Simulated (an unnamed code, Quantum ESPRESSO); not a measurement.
# LaP (Fm-3m): faulty phonon inputs

Aim: a sound run on LaP (Fm-3m), then inputs with one fault each.

Method: DFT LDA, scalar-relativistic, plane waves, GBRV ultrasoft pseudopotentials, in Quantum ESPRESSO 7.5.

### Step 1. Starting point

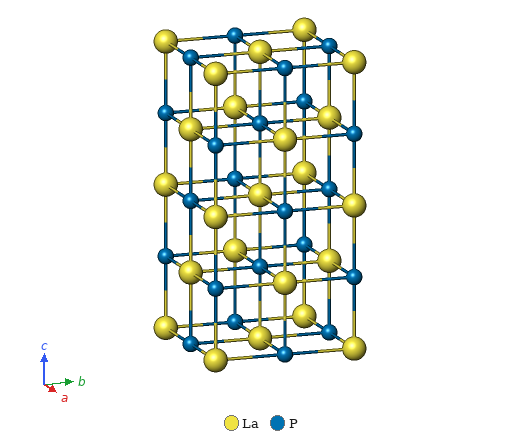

The cell as given, slightly off an axis (lanthanum yellow, phosphorus blue). 1×1×2 cells are drawn. This picture shows the conventional cell, with its axes. Some periodic images of atoms are drawn too.

### Step 2. Ground state

Perturbation theory inherits every error of the wavefunctions, so the threshold is set near the limit of the arithmetic. Occupations are smeared.

scf.in

```
 &control
    calculation='scf',
    prefix='x',
    outdir='./tmp',
    pseudo_dir='./pseudo',
    tprnfor=.true.,
    tstress=.true.,
 /
 &system
    ibrav=2,
    celldm(1)=11.2221378,
    nat=2,
    ntyp=2,
    ecutwfc=40.0,
    ecutrho=240.0,
    occupations='smearing',
    smearing='mv',
    degauss=0.02,
 /
 &electrons
    conv_thr=1.0d-12,
    mixing_beta=0.7,
    electron_maxstep=100,
 /
ATOMIC_SPECIES
 La    138.9055  La.upf
 P      30.9738  P.upf
ATOMIC_POSITIONS crystal
 La     0.000000000   0.000000000   0.000000000
 P      0.500000000   0.500000000   0.500000000
K_POINTS automatic
 10 10 10 0 0 0
```

The run is started by

```bash
OMP_NUM_THREADS=1 mpirun -n 4 pw.x -nk 4 -in scf.in > scf.out
```

Log:

```text
[banners, grids, parts of the stress and lines that vanish by symmetry left out]
Program PWSCF v.7.5
     bravais-lattice index     =            2
     lattice parameter (alat)  =      11.2221  a.u.
[...]
kinetic-energy cutoff     =      40.0000  Ry
     charge density cutoff     =     240.0000  Ry
     scf convergence threshold =      1.0E-12
[...]
Exchange-correlation=  SLA  PZ   NOGX NOGC
                           (   1   1   0   0   0   0   0)
[...]
48 Sym. Ops., with inversion, found
[...]
number of k points=    47  Marzari-Vanderbilt smearing, width (Ry)=  0.0200
[...]
End of self-consistent calculation
[...]
the Fermi energy is     9.3771 ev
!    total energy              =    -118.00212336 Ry
[...]
convergence has been achieved in  30 iterations
[...]
atom    1 type  1   force =    -0.00000000    0.00000000    0.00000000
     atom    2 type  2   force =    -0.00000000   -0.00000000   -0.00000000
     Total force =     0.000000     Total SCF correction =     0.000000
[...]
total   stress  (Ry/bohr**3)                   (kbar)     P=       -0.01
[...]
XML data file, charge density, pseudopotentials, collected wavefunctions

   JOB DONE.
```

The job ended after 17 s (4 MPI ranks of Arm Neoverse V1, shared host).

Read from the output:

```yaml
volume_per_atom: 26.18 Å³
pressure: -0.001 GPa
gap_on_the_k_mesh: 0 eV
```

The cell stands at -0.001 GPa, close enough for phonons.

### Step 3. Linear response at Γ

At q = 0 one unit cell holds all displacements; symmetry groups them into irreducible representations that are solved one by one. With smeared occupations no response to a homogeneous field can be asked.

ph.in

```
phonons
 &inputph
    prefix='x',
    outdir='./tmp',
    fildyn='g.dyn',
    tr2_ph=1.0d-18,
    alpha_mix(1)=0.4,
    nmix_ph=8,
 /
0.000000000 0.000000000 0.000000000
```

The run is started by

```bash
OMP_NUM_THREADS=1 mpirun -n 4 ph.x -nk 4 -in ph.in > ph.out
```

Log:

```text
[banners, grids, parts of the stress and lines that vanish by symmetry left out]
[banner, memory and clock lines left out]
Program PHONON v.7.5

     ./tmp/x.save/

     IMPORTANT: XC functional enforced from input :
     Exchange-correlation= PZ
                           (   1   1   0   0   0   0   0)
     Any further DFT definition will be discarded
     Please, verify this is what you really want

     G-vector sticks info

     Check: negative core charge=   -0.000001

     negative rho (up, down):  6.523E-02 0.000E+00
     Reading collected, re-writing distributed wavefunctions in ./tmp/

     Number and degeneracy of irreps per q-point
       N         xq(1)         xq(2)         xq(3)   N irreps
       1   0.000000000   0.000000000   0.000000000       2
        3   3

     Calculation of q =    0.0000000   0.0000000   0.0000000

     phonons

     bravais-lattice index     =            2
     lattice parameter (alat)  =      11.2221  a.u.
     unit-cell volume          =     353.3188 (a.u.)^3
     number of atoms/cell      =            2
     number of atomic types    =            2
     kinetic-energy cut-off    =      40.0000  Ry
     charge density cut-off    =     240.0000  Ry
     convergence threshold     =      1.0E-18
     beta                      =       0.4000
     number of iterations used =            8
     Exchange-correlation= PZ
                           (   1   1   0   0   0   0   0)

     celldm(1)=   11.22214  celldm(2)=    0.00000  celldm(3)=    0.00000
     celldm(4)=    0.00000  celldm(5)=    0.00000  celldm(6)=    0.00000

     crystal axes: (cart. coord. in units of alat)
               a(1) = ( -0.5000  0.0000  0.5000 )
               a(2) = (  0.0000  0.5000  0.5000 )
               a(3) = ( -0.5000  0.5000  0.0000 )

     reciprocal axes: (cart. coord. in units 2 pi/alat)
               b(1) = ( -1.0000 -1.0000  1.0000 )
               b(2) = (  1.0000  1.0000  1.0000 )
               b(3) = ( -1.0000  1.0000 -1.0000 )

     Atoms inside the unit cell:

     Cartesian axes

     site n.  atom      mass           positions (alat units)
        1  La    138.9055   tau(    1) = (    0.00000    0.00000    0.00000  )
        2  P      30.9738   tau(    2) = (   -0.50000    0.50000    0.50000  )

     Computing dynamical matrix for
                    q = (   0.0000000   0.0000000   0.0000000 )

     49 Sym.Ops. (with q -> -q+G )

     G cutoff =  765.6014  (  22219 G-vectors)     FFT grid: ( 40, 40, 40)
     G cutoff =  510.4009  (  12039 G-vectors)  smooth grid: ( 32, 32, 32)

     number of k points=    47  Marzari-Vanderbilt smearing, width (Ry)=  0.0200
                       cart. coord. in units 2pi/alat
        k(    1) = (   0.0000000   0.0000000   0.0000000), wk =   0.0020000
        k(    2) = (  -0.1000000   0.1000000  -0.1000000), wk =   0.0160000
        k(    3) = (  -0.2000000   0.2000000  -0.2000000), wk =   0.0160000
        [... further k-points left out ...]

     PseudoPot. # 1 for La read from file:
     ./pseudo/La.upf
     Pseudo is Ultrasoft + core correction, Zval = 11.0
     Using radial grid of  995 points,  8 beta functions with:
                l(1) =   0
                l(2) =   0
                l(3) =   1
                l(4) =   1
                l(5) =   2
                l(6) =   2
                l(7) =   3
                l(8) =   3
     Q(r) pseudized with  8 coefficients,  rinner =    1.700   1.700   1.700
                                                       1.700   1.700   1.700
                                                       1.700

     PseudoPot. # 2 for P  read from file:
     ./pseudo/P.upf
     Pseudo is Ultrasoft + core correction, Zval =  5.0
     Using radial grid of  903 points,  6 beta functions with:
                l(1) =   0
                l(2) =   0
                l(3) =   1
                l(4) =   1
                l(5) =   2
                l(6) =   2
     Q(r) pseudized with  8 coefficients,  rinner =    1.300   1.300   1.300
                                                       1.300   1.300

     Mode symmetry, O_h (m-3m)  point group:

     Atomic displacements:
     There are    2 irreducible representations

     Representation     1      3 modes -  To be done

     Representation     2      3 modes -  To be done

     Alpha used in Ewald sum =   2.4000

     negative rho (up, down):  6.523E-02 0.000E+00

     Representation #   1 modes #   1   2   3

     Self-consistent Calculation
      thresh= 1.000E-02 alpha_mix =  0.400 |ddv_scf|^2 =  1.074E-07
      thresh= 3.277E-05 alpha_mix =  0.400 |ddv_scf|^2 =  4.472E-09
      thresh= 6.687E-06 alpha_mix =  0.400 |ddv_scf|^2 =  5.077E-10
      thresh= 2.253E-06 alpha_mix =  0.400 |ddv_scf|^2 =  1.871E-11
      thresh= 4.326E-07 alpha_mix =  0.400 |ddv_scf|^2 =  1.270E-13
      thresh= 3.563E-08 alpha_mix =  0.400 |ddv_scf|^2 =  1.792E-14
      thresh= 1.339E-08 alpha_mix =  0.400 |ddv_scf|^2 =  8.354E-17
      thresh= 9.140E-10 alpha_mix =  0.400 |ddv_scf|^2 =  3.711E-19

     End of self-consistent calculation

     Convergence has been achieved

     Representation #   2 modes #   4   5   6

     Self-consistent Calculation
      thresh= 1.000E-02 alpha_mix =  0.400 |ddv_scf|^2 =  4.759E-07
      thresh= 6.898E-05 alpha_mix =  0.400 |ddv_scf|^2 =  2.906E-08
      thresh= 1.705E-05 alpha_mix =  0.400 |ddv_scf|^2 =  4.257E-09
      thresh= 6.525E-06 alpha_mix =  0.400 |ddv_scf|^2 =  1.008E-10
      thresh= 1.004E-06 alpha_mix =  0.400 |ddv_scf|^2 =  1.225E-12
      thresh= 1.107E-07 alpha_mix =  0.400 |ddv_scf|^2 =  1.002E-13
      thresh= 3.166E-08 alpha_mix =  0.400 |ddv_scf|^2 =  3.934E-16
      thresh= 1.983E-09 alpha_mix =  0.400 |ddv_scf|^2 =  2.336E-18
      thresh= 1.528E-10 alpha_mix =  0.400 |ddv_scf|^2 =  3.843E-19

     End of self-consistent calculation

     Convergence has been achieved

     Number of q in the star =    1
     List of q in the star:
          1   0.000000000   0.000000000   0.000000000

     Diagonalizing the dynamical matrix

     q = (    0.000000000   0.000000000   0.000000000 )

 **************************************************************************
     freq (    1) =      -0.160277 [THz] =      -5.346263 [cm-1]
     freq (    2) =      -0.160277 [THz] =      -5.346263 [cm-1]
     freq (    3) =      -0.160277 [THz] =      -5.346263 [cm-1]
     freq (    4) =       4.914604 [THz] =     163.933536 [cm-1]
     freq (    5) =       4.914604 [THz] =     163.933536 [cm-1]
     freq (    6) =       4.914604 [THz] =     163.933536 [cm-1]
 **************************************************************************

     Mode symmetry, O_h (m-3m)  point group:

     freq (   1-   3) =         -5.3  [cm-1]   --> T_1u G_15  G_4- I
     freq (   4-   6) =        163.9  [cm-1]   --> T_1u G_15  G_4- I
```

Run time: 76 s. Hardware: 4 MPI ranks.

Numbers from this step:

| Quantity | Value |
| --- | --- |
| largest acoustic frequency at the zone centre before the sum rule | -5.35 cm⁻¹ |
| highest optical zone-centre mode (no LO-TO term) | 163.9 cm⁻¹ |
| lowest optical zone-centre mode | 163.9 cm⁻¹ |

Optical modes; normalised displacements of the dynamical-matrix file. The modes at Γ (shares of kinetic energy by element, %):

```
mode  frequency (cm⁻¹)  symmetry  La %  P %
   1             163.9       T1u    18   82
   2             163.9       T1u    18   82
   3             163.9       T1u    18   82
```

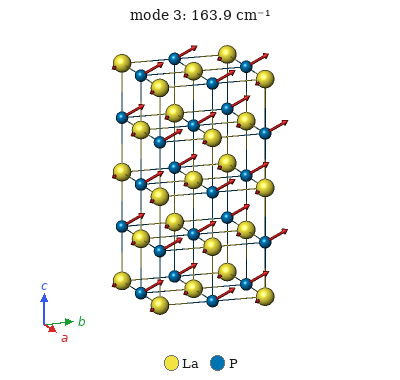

Displacement patterns of mode 3 at Γ; arrows are exaggerated. 1×1×2 conventional cells are drawn. Some periodic images of atoms are drawn too.

The acoustic modes at Γ come out as far as 5.3 cm⁻¹ from zero, where they should vanish, a small numerical error.

### Step 4. Zone-centre response: a prefix that no ground state has

A fault is put into the input on purpose.

It starts from a fresh copy of the ground state of step 2.

ph.in

```
phonons
 &inputph
    prefix='y',
    outdir='./tmp',
    fildyn='b.dyn',
    tr2_ph=1.0d-18,
    alpha_mix(1)=0.4,
    nmix_ph=8,
 /
0.000000000 0.000000000 0.000000000
```

Log:

```text
[banner, memory and clock lines left out]
Program PHONON v.7.5

     ./tmp/y.save/
     Message from routine qexsd_readschema :
     xml data file ./tmp/y.save/data-file-schema.xml not found

 %%%%%%%%%%%%%%%%%%%%%%%%%%%%%%%%%%%%%%%%%%%%%%%%%%%%%%%%%%%%%%%%%%%%%%%%%%%%%%
     Error in routine read_xml_file (1):
     fatal error reading xml file
 %%%%%%%%%%%%%%%%%%%%%%%%%%%%%%%%%%%%%%%%%%%%%%%%%%%%%%%%%%%%%%%%%%%%%%%%%%%%%%

     stopping ...
[abort message of the MPI launcher left out]
[abort message of the MPI launcher left out]

```

It took 0.73 s on 4 MPI ranks.

The program refused the input: “Error in routine read_xml_file (1): fatal error reading xml file”.

The fault: a prefix that no ground state has.

prefix and outdir have to be those of the pw.x run.

### Step 5. Ground state: a cutoff far too low

A fault is put into the input on purpose.

scf.in, as its differences from that of step 2:

```diff
@@ -13,4 +13,4 @@
     ntyp=2,
-    ecutwfc=40.0,
-    ecutrho=240.0,
+    ecutwfc=6.0,
+    ecutrho=36.0,
     occupations='smearing',
@@ -20,5 +20,5 @@
  &electrons
-    conv_thr=1.0d-12,
+    conv_thr=1.0d-10,
     mixing_beta=0.7,
-    electron_maxstep=100,
+    electron_maxstep=60,
  /
```

The run is started by

```bash
OMP_NUM_THREADS=1 mpirun -n 4 pw.x -nk 4 -in scf.in > scf.out
```

Log:

```text
[banners, grids, parts of the stress and lines that vanish by symmetry left out]
[banner, memory and clock lines left out]
Program PWSCF v.7.5

[...]
kinetic-energy cutoff     =       6.0000  Ry
     charge density cutoff     =      36.0000  Ry
     scf convergence threshold =      1.0E-10
[...]
Exchange-correlation=  SLA  PZ   NOGX NOGC
                           (   1   1   0   0   0   0   0)
[...]
48 Sym. Ops., with inversion, found
[...]
number of k points=    47  Marzari-Vanderbilt smearing, width (Ry)=  0.0200
[...]
End of self-consistent calculation
[...]
the Fermi energy is    10.1932 ev
!    total energy              =    -117.42219623 Ry
[...]
convergence has been achieved in   9 iterations
[...]
atom    1 type  1   force =    -0.00000000    0.00000000   -0.00000000
     atom    2 type  2   force =     0.00000000    0.00000000    0.00000000
     Total force =     0.000000     Total SCF correction =     0.000000
[...]
total   stress  (Ry/bohr**3)                   (kbar)     P=     -268.63
[...]
XML data file, charge density, pseudopotentials, collected wavefunctions
```

Run time: 1.3 s. Hardware: 4 MPI ranks; 4.9 s of CPU time.

The run ended normally, but on settings that are not sound.

The fault: a cutoff far too low; the pressure is -26.86 GPa against -0.001 GPa in the sound run.

The basis can't describe the potentials; the cutoff belongs at or above the value recommended for the files.

### Step 6. Zone-centre response: a cutoff far too low

The response is run on the faulty ground state of the step before.

It starts from a fresh copy of the ground state of step 5.

ph.in, as its differences from that of step 4:

```diff
@@ -2,3 +2,3 @@
  &inputph
-    prefix='y',
+    prefix='x',
     outdir='./tmp',
@@ -8,2 +8,3 @@
     nmix_ph=8,
+    niter_ph=50,
  /
```

The run is started by

```bash
OMP_NUM_THREADS=1 mpirun -n 4 ph.x -nk 4 -in ph.in > ph.out
```

Log:

```text
[banners, grids, parts of the stress and lines that vanish by symmetry left out]
[banner, memory and clock lines left out]
Program PHONON v.7.5

[...]
Exchange-correlation= PZ
                           (   1   1   0   0   0   0   0)
[...]
kinetic-energy cut-off    =       6.0000  Ry
     charge density cut-off    =      36.0000  Ry
     convergence threshold     =      1.0E-18
[...]
Exchange-correlation= PZ
                           (   1   1   0   0   0   0   0)
[...]
q = (   0.0000000   0.0000000   0.0000000 )
     49 Sym.Ops. (with q -> -q+G )
     G cutoff =  114.8402  (   1243 G-vectors)     FFT grid: ( 15, 15, 15)
     G cutoff =   76.5601  (    725 G-vectors)  smooth grid: ( 15, 15, 15)
     number of k points=    47  Marzari-Vanderbilt smearing, width (Ry)=  0.0200
[...]
Mode symmetry, O_h (m-3m)  point group:
[...]
Representation #   1 modes #   1   2   3
[...]
End of self-consistent calculation
     Convergence has been achieved
     Representation #   2 modes #   4   5   6
[...]
End of self-consistent calculation
     Convergence has been achieved
[...]
q = (    0.000000000   0.000000000   0.000000000 )
[...]
freq (    1) =     -20.773817 [THz] =    -692.939957 [cm-1]
     freq (    2) =     -20.773817 [THz] =    -692.939957 [cm-1]
     freq (    3) =     -20.773817 [THz] =    -692.939957 [cm-1]
     freq (    4) =       7.310267 [THz] =     243.844258 [cm-1]
     freq (    5) =       7.310267 [THz] =     243.844258 [cm-1]
     freq (    6) =       7.310267 [THz] =     243.844258 [cm-1]
[...]
Mode symmetry, O_h (m-3m)  point group:
     freq (   1-   3) =       -692.9  [cm-1]   --> T_1u G_15  G_4- I
     freq (   4-   6) =        243.8  [cm-1]   --> T_1u G_15  G_4- I
```

The job ended after 5.9 s (4 MPI ranks).

The run ended normally, but on settings that are not sound.

The fault: a cutoff far too low; the modes run from -693 to 244 cm⁻¹, where the sound run has -5 to 164 cm⁻¹.

The basis can't describe the potentials; the cutoff belongs at or above the value recommended for the files.

### Step 7. Summary of results

```yaml
a_prefix_that_no_ground_state_has_ph_x: refused: Error in routine read_xml_file (1): fatal error reading xml file
a_cutoff_far_too_low_pw_x: ran to the end; the pressure is -26.86 GPa against -0.001 GPa in the sound run
a_cutoff_far_too_low_ph_x: ran to the end; the modes run from -693 to 244 cm⁻¹, where the sound run has -5 to 164 cm⁻¹
```

**Reading.** An error message ends the chain for a prefix that no ground state has. It runs on without an error for a cutoff far too low; there the results, not the exit status, have to be read.

[Host names and launcher messages were left out of these logs when they were recorded.]

[Logs are printed without paths, hosts, clocks, repeated set-up lines and the standing remarks that a program may print on its own settings, such as how far it seeks lower states.]

[Hosts, paths, dates, database ids (printed as entryN), source tags and the programs' standing remarks are cut or masked in the printed files.]
